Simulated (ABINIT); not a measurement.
# BaO (Fm-3m): G0W0 in ABINIT against the plane-wave cutoff, part 2 of 2

Wanted: the cheapest plane-wave cutoff that holds the gap of BaO (Fm-3m).

ABINIT 10.8.3; LDA and many-body steps on it, plane waves. Known limits of the many-body steps: not at the basis limit; no spin-orbit coupling; coarse k mesh.

So far. Step 5 (Empty states on the mesh, 4×4×4 mesh, 35 bands): On this mesh the gap is 1.801 eV. Step 6 (Screening, 4×4×4 mesh, 31 bands, screening to 106.1 eV): Local fields lower ε∞ by 10 %. On a Γ-centred mesh this coarse the value itself is usually too large, while a short band sum pulls it down.

The database entry behind the starting cell differs from later determinations by our own check (about 0.7 % short), so it need not match the best structure at ambient conditions.

### 8. Screening, 4×4×4 mesh, 31 bands, screening to 106.1 eV

This step: RPA screening on LDA, plane waves, norm-conserving pseudopotentials.

Input file run.abi:

```
acell 3*1.0 Angstrom
rprim 
  -0.000000000000 2.750000000000 2.750000000000
  2.750000000000 -0.000000000000 2.750000000000
  2.750000000000 2.750000000000 -0.000000000000
ntypat 2
znucl 56 8
natom 2
typat 1 2
xred 
  0.000000000000 0.000000000000 0.000000000000
  0.500000000000 0.500000000000 0.500000000000
pp_dirpath "pseudos"
pseudos "Ba.upf, O.upf"
ecut 29
ngkpt 4 4 4
nshiftk 1
shiftk 0 0 0
kptopt 1
chksymbreak 0
istwfk *1
occopt 1
irdwfk 1
optdriver 3
nband 31
ecuteps 3.9
inclvkb 2
awtr 1
symchi 1
indata_prefix "in"
outdata_prefix "out"
tmpdata_prefix "tmp"
```

Started as:

```bash
OMP_NUM_THREADS=1 mpirun -n 4 abinit run.abi > log
```

Numbers of over 12 decimals in the logs are rounded to 6 here.

The program printed:

```text
.Version 10.8.3 of ABINIT. v10.8.2 released Aug 2026.

 Symmetries : space group Fm -3 m (#225); Bravais cF (face-center cubic)
[... echo of the input left out ...]
== DATASET  1 ==================================================================
-   mpi_nproc: 4, omp_nthreads: 1 (-1 if OMP is not activated)

--- !DatasetInfo
iteration_state: {dtset: 1, }
dimensions: {natom: 2, nkpt: 8, mband: 31, nsppol: 1, nspinor: 1, nspden: 1, mpw: 2120, }
cutoff_energies: {ecut:  29.0, pawecutdg:  -1.0, }
electrons: {nelect:   1.60000000E+01, charge:   0.00000000E+00, occopt:   1.00000000E+00, tsmear:   1.00000000E-02, }

 SCREENING: Calculation of the susceptibility and dielectric matrices

 Based on a program developped by R.W. Godby, V. Olevano, G. Onida, and L. Reining.
 Incorporated in ABINIT by V. Olevano, G.-M. Rignanese, and M. Torrent.
.Using double precision arithmetic ; gwpc =  8

[... cell and pseudopotentials left out ...]
--------------------------------------------------------------------------------

 ==== K-mesh for the wavefunctions ====
 Number of points in the irreducible wedge :     8
[... list of points left out ...]
 Together with 48 symmetry operations and time-reversal symmetry
 yields    64 points in the full Brillouin Zone.

 ==== Q-mesh for the screening function ====
 Number of points in the irreducible wedge :     8
[... list of points left out ...]
 Together with 48 symmetry operations and time-reversal symmetry
 yields    64 points in the full Brillouin Zone.

 setmesh: FFT mesh size selected  =    24x   24x   24
          total number of points  =        13824

 vcoul_init : cutoff-mode = AUXILIARY_FUNCTION
 q-points for optical limit:   1
     1)      0.000010    0.000020    0.000030

- screening: taking advantage of time-reversal symmetry
- Maximum band index for partially occupied states nbvw = 8
- Remaining bands to be divided among processors   nbcw = 23
- Number of bands treated by each node ~5

 Number of electrons calculated from density =   16.0000; Expected =   16.0000
 average of density, n =  0.057003
 r_s =    1.6119
 omega_plasma =   23.0305 [eV]

 calculating chi0 at frequencies [eV] :
  1    0.000000E+00    0.000000E+00
  2    0.000000E+00    2.303049E+01

--------------------------------------------------------------------------------
  q-point number  1        q = ( 0.000000, 0.000000, 0.000000) [r.l.u.]
--------------------------------------------------------------------------------
[... chi0 elements left out ...]
 For q-point:  0.000010 0.000020 0.000030
  dielectric constant =   4.3384
  dielectric constant without local fields =   4.8029

  Average fulfillment of the sum rule on Im[epsilon] for q-point    1 :     43.39  [%]
[... wings left out ...]
  q-point number  2        q = ( 0.250000, 0.000000, 0.000000) [r.l.u.]
--------------------------------------------------------------------------------
[... chi0 elements left out ...]
  Average fulfillment of the sum rule on Im[epsilon] for q-point    2 :     71.44  [%]

 [... 6 further q-points ...]
```

Run time: 3.7 s. Hardware: 4 MPI ranks of Arm Neoverse V2, shared host; peak memory 0.39 GiB; 14 s of CPU time.

This step gave:

| Property | Result |
| --- | --- |
| ε∞ with local fields, on this mesh, along the program's q direction | 4.338 |
| the same without local fields | 4.803 |
| plasma frequency | 23.03 eV |
| plane waves in the screening matrix | 113 |

### 9. 29 Ha

The self-energy is evaluated for the states that the input lists, and the levels follow from it, in one-shot runs by the linearised quasiparticle equation.

This step: G0W0 on LDA, plane waves, norm-conserving pseudopotentials.

run.abi, as its differences from that of step 8:

```diff
@@ -23,8 +23,17 @@
 irdwfk 1
-optdriver 3
+optdriver 4
 nband 31
+gwcalctyp 0
+ecutsigx 29
+symsigma 1
+nkptgw 2
+kptgw 
+  0.5000000000 0.5000000000 0.0000000000
+  0.0000000000 0.0000000000 0.0000000000
+bdgw 
+  6 10
+  6 12
 ecuteps 3.9
-inclvkb 2
-awtr 1
-symchi 1
+irdscr 1
+ppmodel 1
 indata_prefix "in"
```

The program printed:

```text
.Version 10.8.3 of ABINIT. v10.8.2 released Aug 2026.

 Symmetries : space group Fm -3 m (#225); Bravais cF (face-center cubic)
[... echo of the input left out ...]
== DATASET  1 ==================================================================
-   mpi_nproc: 4, omp_nthreads: 1 (-1 if OMP is not activated)

--- !DatasetInfo
iteration_state: {dtset: 1, }
dimensions: {natom: 2, nkpt: 8, mband: 31, nsppol: 1, nspinor: 1, nspden: 1, mpw: 2120, }
cutoff_energies: {ecut:  29.0, pawecutdg:  -1.0, }
electrons: {nelect:   1.60000000E+01, charge:   0.00000000E+00, occopt:   1.00000000E+00, tsmear:   1.00000000E-02, }

 SIGMA: Calculation of the GW corrections

 Based on a program developped by R.W. Godby, V. Olevano, G. Onida, and L. Reining.
 Incorporated in ABINIT by V. Olevano, G.-M. Rignanese, and M. Torrent.
.Using double precision arithmetic ; gwpc =  8

[... cell and pseudopotentials left out ...]
--------------------------------------------------------------------------------

 ==== K-mesh for the wavefunctions ====
 Number of points in the irreducible wedge :     8
[... list of points left out ...]
 Together with 48 symmetry operations and time-reversal symmetry
 yields    64 points in the full Brillouin Zone.

 ==== Q-mesh for screening function ====
 Number of points in the irreducible wedge :     8
[... list of points left out ...]
 Together with 48 symmetry operations and time-reversal symmetry
 yields    64 points in the full Brillouin Zone.

 vcoul_init : cutoff-mode = AUXILIARY_FUNCTION
 q-points for optical limit:   1
     1)      0.000010    0.000020    0.000030
 setmesh: FFT mesh size selected  =    36x   36x   36
          total number of points  =        46656

 Number of electrons calculated from density =   16.0000; Expected =   16.0000
[...]
number of omega for Sigma on real axis              0
 max omega for Sigma on real axis  [eV]           0.00
 zcut for avoiding poles [eV]                     0.10

 EPSILON^-1 parameters (SCR file):
 dimension of the eps^-1 matrix on file            113
 dimension of the eps^-1 matrix used               113
 number of plane-waves for wavefunctions          2085
 number of bands                                    31
 number of q-points in IBZ                           8
 number of frequencies                               2
 number of real frequencies                          1
 number of imag frequencies                          1

 matrix elements of self-energy operator (all in [eV])

 Perturbative Calculation

--- !SelfEnergy_ee
iteration_state: {dtset: 1, }
kpoint     : [   0.500,    0.500,    0.000, ]
spin       : 1
KS_gap     :    1.806
QP_gap     :    3.112
Delta_QP_KS:    1.306
data: !SigmaeeData |
     Band     E0 <VxcDFT>   SigX SigC(E0)      Z dSigC/dE  Sig(E)    E-E0       E
        6   5.226 -18.418 -23.442   4.806   0.771  -0.296 -18.586  -0.168   5.057
        7   5.226 -18.418 -23.442   4.806   0.771  -0.296 -18.586  -0.168   5.057
        8   5.443 -18.409 -23.275   4.651   0.776  -0.289 -18.576  -0.167   5.276
[...]
--- !SelfEnergy_ee
iteration_state: {dtset: 1, }
kpoint     : [   0.000,    0.000,    0.000, ]
spin       : 1
KS_gap     :    3.875
QP_gap     :    5.217
Delta_QP_KS:    1.342
data: !SigmaeeData |
     Band     E0 <VxcDFT>   SigX SigC(E0)      Z dSigC/dE  Sig(E)    E-E0       E
[...]
11  10.088 -10.115  -4.929  -3.477   0.844  -0.185  -8.672   1.442  11.531
       12  10.088 -10.115  -4.929  -3.477   0.844  -0.185  -8.672   1.442  11.531

== END DATASET(S) ==============================================================
================================================================================

 -outvars: echo values of variables after computation  --------
           etotal      0.0000000000E+00
            nband          31
             nkpt           8
          spgroup         225
 [... the other variables as echoed above ...]

 Calculation completed.
```

Elapsed: 2.6 s, on 4 MPI ranks; peak memory 0.13 GiB.

Numbers from this step:

| Item | Value |
| --- | --- |
| G0W0 gap on the points computed | 3.112 eV |
| starting gap on the mesh | 1.806 eV |
| k of the valence top | 0.5, 0.5, 0 |
| k of the conduction bottom | 0.5, 0.5, 0 |
| Z at the valence top | 0.776 |
| Z at the conduction bottom | 0.848 |
| least direct G0W0 gap on the computed points | 3.112 eV |

The gap on the mesh goes from 1.81 eV to 3.11 eV, a correction of +1.31 eV.

### 10. Screening, 4×4×4 mesh, 31 bands, screening to 106.1 eV

This step: RPA screening on LDA, plane waves, norm-conserving pseudopotentials.

run.abi, as its differences from that of step 9:

```diff
@@ -14,3 +14,3 @@
 pseudos "Ba.upf, O.upf"
-ecut 29
+ecut 36
 ngkpt 4 4 4
@@ -23,17 +23,8 @@
 irdwfk 1
-optdriver 4
+optdriver 3
 nband 31
-gwcalctyp 0
-ecutsigx 29
-symsigma 1
-nkptgw 2
-kptgw 
-  0.5000000000 0.5000000000 0.0000000000
-  0.0000000000 0.0000000000 0.0000000000
-bdgw 
-  6 10
-  6 12
 ecuteps 3.9
-irdscr 1
-ppmodel 1
+inclvkb 2
+awtr 1
+symchi 1
 indata_prefix "in"
```

The program printed:

```text
.Version 10.8.3 of ABINIT. v10.8.2 released Aug 2026.

 Symmetries : space group Fm -3 m (#225); Bravais cF (face-center cubic)
[... echo of the input left out ...]
== DATASET  1 ==================================================================
-   mpi_nproc: 4, omp_nthreads: 1 (-1 if OMP is not activated)

--- !DatasetInfo
iteration_state: {dtset: 1, }
dimensions: {natom: 2, nkpt: 8, mband: 31, nsppol: 1, nspinor: 1, nspden: 1, mpw: 2914, }
cutoff_energies: {ecut:  36.0, pawecutdg:  -1.0, }
[...]
--------------------------------------------------------------------------------
[... chi0 elements left out ...]
 For q-point:  0.000010 0.000020 0.000030
  dielectric constant =   4.3371
  dielectric constant without local fields =   4.8009

  Average fulfillment of the sum rule on Im[epsilon] for q-point    1 :     43.38  [%]
[... wings left out ...]
  q-point number  2        q = ( 0.250000, 0.000000, 0.000000) [r.l.u.]
--------------------------------------------------------------------------------
[... chi0 elements left out ...]
  Average fulfillment of the sum rule on Im[epsilon] for q-point    2 :     71.42  [%]

 [... 6 further q-points ...]
```

Wall time 4.3 s (4 MPI ranks); peak memory 0.47 GiB.

This step gave:

```yaml
eps_infinity_with_local_fields_on_this_mesh_along_the_program_s_q_direction: 4.337
the_same_without_local_fields: 4.801
plasma_frequency: 23.03 eV
plane_waves_in_the_screening_matrix: 113
```

### 11. 36 Ha

This step: G0W0 on LDA, plane waves, norm-conserving pseudopotentials.

run.abi, as its differences from that of step 10:

```diff
@@ -23,8 +23,17 @@
 irdwfk 1
-optdriver 3
+optdriver 4
 nband 31
+gwcalctyp 0
+ecutsigx 36
+symsigma 1
+nkptgw 2
+kptgw 
+  0.5000000000 0.5000000000 0.0000000000
+  0.0000000000 0.0000000000 0.0000000000
+bdgw 
+  6 10
+  6 12
 ecuteps 3.9
-inclvkb 2
-awtr 1
-symchi 1
+irdscr 1
+ppmodel 1
 indata_prefix "in"
```

The program printed:

```text
.Version 10.8.3 of ABINIT. v10.8.2 released Aug 2026.

 Symmetries : space group Fm -3 m (#225); Bravais cF (face-center cubic)
[... echo of the input left out ...]
== DATASET  1 ==================================================================
-   mpi_nproc: 4, omp_nthreads: 1 (-1 if OMP is not activated)

--- !DatasetInfo
iteration_state: {dtset: 1, }
dimensions: {natom: 2, nkpt: 8, mband: 31, nsppol: 1, nspinor: 1, nspden: 1, mpw: 2914, }
cutoff_energies: {ecut:  36.0, pawecutdg:  -1.0, }
[...]
Band     E0 <VxcDFT>   SigX SigC(E0)      Z dSigC/dE  Sig(E)    E-E0       E
[...]
11  10.087 -10.115  -4.929  -3.477   0.844  -0.185  -8.672   1.442  11.529
       12  10.087 -10.115  -4.929  -3.477   0.844  -0.185  -8.672   1.442  11.529

== END DATASET(S) ==============================================================
================================================================================

 -outvars: echo values of variables after computation  --------
           etotal      0.0000000000E+00
            nband          31
             nkpt           8
          spgroup         225
 [... the other variables as echoed above ...]

 Calculation completed.
```

Run time: 2.9 s. Hardware: 4 MPI ranks; peak memory 0.15 GiB.

This step gave:

* G0W0 gap on the points computed: 3.112 eV
* starting gap on the mesh: 1.801 eV
* k of the valence top: 0.5, 0.5, 0
* k of the conduction bottom: 0.5, 0.5, 0
* least direct G0W0 gap on the computed points: 3.112 eV

Against the run before, the gap moves by +0.000 eV.

### 12. Screening, 4×4×4 mesh, 31 bands, screening to 106.1 eV

This step: RPA screening on LDA, plane waves, norm-conserving pseudopotentials.

run.abi, as its differences from that of step 11:

```diff
@@ -14,3 +14,3 @@
 pseudos "Ba.upf, O.upf"
-ecut 36
+ecut 45
 ngkpt 4 4 4
@@ -23,17 +23,8 @@
 irdwfk 1
-optdriver 4
+optdriver 3
 nband 31
-gwcalctyp 0
-ecutsigx 36
-symsigma 1
-nkptgw 2
-kptgw 
-  0.5000000000 0.5000000000 0.0000000000
-  0.0000000000 0.0000000000 0.0000000000
-bdgw 
-  6 10
-  6 12
 ecuteps 3.9
-irdscr 1
-ppmodel 1
+inclvkb 2
+awtr 1
+symchi 1
 indata_prefix "in"
```

The program printed:

```text
.Version 10.8.3 of ABINIT. v10.8.2 released Aug 2026.

 Symmetries : space group Fm -3 m (#225); Bravais cF (face-center cubic)
[... echo of the input left out ...]
== DATASET  1 ==================================================================
-   mpi_nproc: 4, omp_nthreads: 1 (-1 if OMP is not activated)

--- !DatasetInfo
iteration_state: {dtset: 1, }
dimensions: {natom: 2, nkpt: 8, mband: 31, nsppol: 1, nspinor: 1, nspden: 1, mpw: 4088, }
cutoff_energies: {ecut:  45.0, pawecutdg:  -1.0, }
[...]
--------------------------------------------------------------------------------
[... chi0 elements left out ...]
 For q-point:  0.000010 0.000020 0.000030
  dielectric constant =   4.3372
  dielectric constant without local fields =   4.8010

  Average fulfillment of the sum rule on Im[epsilon] for q-point    1 :     43.38  [%]
[... wings left out ...]
  q-point number  2        q = ( 0.250000, 0.000000, 0.000000) [r.l.u.]
--------------------------------------------------------------------------------
[... chi0 elements left out ...]
  Average fulfillment of the sum rule on Im[epsilon] for q-point    2 :     71.42  [%]

 [... 6 further q-points ...]
```

Elapsed: 5 s, on 4 MPI ranks; peak memory 0.57 GiB.

This step gave:

```
ε∞ with local fields, on this mesh, along the program's q direction : 4.337
the same without local fields                                       : 4.801
plasma frequency                                                    : 23.03 eV
plane waves in the screening matrix                                 : 113
```

### 13. 45 Ha

This step: G0W0 on LDA, plane waves, norm-conserving pseudopotentials.

run.abi, as its differences from that of step 12:

```diff
@@ -23,8 +23,17 @@
 irdwfk 1
-optdriver 3
+optdriver 4
 nband 31
+gwcalctyp 0
+ecutsigx 45
+symsigma 1
+nkptgw 2
+kptgw 
+  0.5000000000 0.5000000000 0.0000000000
+  0.0000000000 0.0000000000 0.0000000000
+bdgw 
+  6 10
+  6 12
 ecuteps 3.9
-inclvkb 2
-awtr 1
-symchi 1
+irdscr 1
+ppmodel 1
 indata_prefix "in"
```

The program printed:

```text
.Version 10.8.3 of ABINIT. v10.8.2 released Aug 2026.

 Symmetries : space group Fm -3 m (#225); Bravais cF (face-center cubic)
[... echo of the input left out ...]
== DATASET  1 ==================================================================
-   mpi_nproc: 4, omp_nthreads: 1 (-1 if OMP is not activated)

--- !DatasetInfo
iteration_state: {dtset: 1, }
dimensions: {natom: 2, nkpt: 8, mband: 31, nsppol: 1, nspinor: 1, nspden: 1, mpw: 4088, }
cutoff_energies: {ecut:  45.0, pawecutdg:  -1.0, }
[...]
Band     E0 <VxcDFT>   SigX SigC(E0)      Z dSigC/dE  Sig(E)    E-E0       E
[...]
11  10.087 -10.115  -4.929  -3.477   0.844  -0.185  -8.672   1.442  11.529
       12  10.087 -10.115  -4.929  -3.477   0.844  -0.185  -8.672   1.442  11.529

== END DATASET(S) ==============================================================
================================================================================

 -outvars: echo values of variables after computation  --------
           etotal      0.0000000000E+00
            nband          31
             nkpt           8
          spgroup         225
 [... the other variables as echoed above ...]

 Calculation completed.
```

It took 3.2 s on 4 MPI ranks; peak memory 0.73 GiB; 12 s of CPU time.

This step gave:

| Item | Value |
| --- | --- |
| G0W0 gap on the points computed | 3.113 eV |
| starting gap on the mesh | 1.801 eV |
| k of the valence top | 0.5, 0.5, 0 |
| k of the conduction bottom | 0.5, 0.5, 0 |
| least direct G0W0 gap on the computed points | 3.113 eV |

Against the run before, the gap moves by +0.001 eV.

### 14. Side by side

Times are wall times on 4 MPI ranks of Arm Neoverse V2, shared host, good to a factor of about two. A run's time includes the screening step that it read.

```csv
run,mesh,bands,screening cutoff (eV),DFT gap (eV),gap on the mesh (eV),direct (eV),ε∞ used,time
22 Ha,4×4×4,31,106.1,1.784,3.088,3.088,4.38,6 s
29 Ha,4×4×4,31,106.1,1.806,3.112,3.112,4.34,6.2 s
36 Ha,4×4×4,31,106.1,1.801,3.112,3.112,4.34,7.2 s
45 Ha,4×4×4,31,106.1,1.801,3.113,3.113,4.34,8.2 s
```

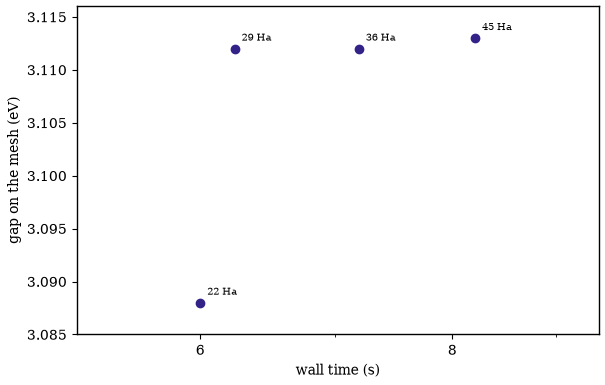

Result against wall time.

### 15. What came out

```json
{
 "22 Ha": "3.088 eV",
 "29 Ha": "3.112 eV",
 "36 Ha": "3.112 eV",
 "45 Ha": "3.113 eV",
 "known limits": "not at the basis limit; no spin-orbit coupling; coarse k mesh"
}
```

In words: The setting moved: plane-wave cutoff. From 22 Ha to 45 Ha the gap moves by +0.02 eV. It holds to 0.03 eV from 22 Ha on. Bands and screening cutoff are coupled, so a series along one setting does not show full convergence. Bands and cutoff are finite, so the gap is not at the basis limit. The miss can reach some tenths of an eV and take either sign; the mesh is an error of its own. In the G0W0 runs levels were corrected at 2 k points alone, so a gap called «on the mesh» is the least over those, and an edge elsewhere would be missed. The 4×4×4 mesh is coarse for this cell, which bears on the long-range parts of exchange and screening. The many-body steps are scalar-relativistic: spin-orbit coupling is not in them.

[Paths, hosts, dates, memory and timing lines, banners, echoed tables and standing remarks are left out of the program output.]

[Logs are printed without paths, hosts, clocks, repeated set-up lines and the standing remarks that a program may print on its own settings, such as how far it seeks lower states.]

[Runs of the session that timed out or met a known fault of the program may be left out.]

[Hosts, paths, dates, database ids (printed as entryN), source tags and the programs' standing remarks are cut or masked in the printed files.]

[G0W0 gaps are taken among the corrected bands and points alone; a level outside them can change the order at an edge.]

[Where the unnamed code stands beside ABINIT at settings called matched, ABINIT's density can come from a denser mesh and the files from another edition; pairs whose starting gaps differed by over 0.03 eV were left out, so agreement reads better than it is.]
